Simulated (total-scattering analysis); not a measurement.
# Structure factor of glassy 80SiO₂–13K₂O–7TiO₂ (mol %)

Glassy 80SiO₂–13K₂O–7TiO₂ (mol %) at 300 K, in a periodic box of 600 atoms; classical molecular dynamics, Morse and Coulomb pair potential with partial charges (Pedone, Malavasi, Menziani, Cormack and Segre, J. Phys. Chem. B 110, 11780 (2006)). The density is 2.38 g/cm³. All curves are averages over 8.0 ps. How it was made: 600 atoms placed at random at 2.33 g/cm³, melted at 4000 K for 8 ps, cooled at 200 K/ps. So fast a quench leaves no time for crystals.

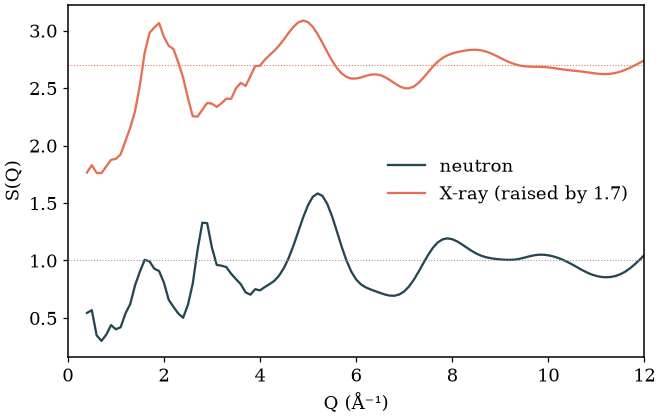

The X-ray curve is highest at Q = 4.90 Å⁻¹ (S ≈ 1.4), the neutron curve at 5.21 Å⁻¹ (S ≈ 1.6). The two differ because they weigh the pairs of atoms differently: K–Si counts for 10 % with X-rays (at Q = 0, by the numbers of electrons) and 3 % with neutrons, O–O for 21 % and 53 %. A peak at 1.88 Å⁻¹, the first clear one of the X-ray curve, means a repeat length of 2π/1.88 = 3.34 Å.

| pair (the largest shares) | share for X-rays at Q = 0 (%) | share for neutrons (%) |
| --- | --- | --- |
| O–O | 21.0 | 53.1 |
| Si–O | 31.5 | 32.5 |
| K–O | 13.9 | 9.3 |
| Si–Si | 11.8 | 5.0 |
| K–Si | 10.4 | 2.9 |
| Ti–O | 4.3 | −2.3 |

Values given without a source come from calculations.

Cost of the run (LAMMPS, dynamics of 20885 steps in all, K26Ti7Si80O187, 600 atoms): 46 s of wall time on 1 thread of AMD EPYC 9R45 (Zen 5), shared host.
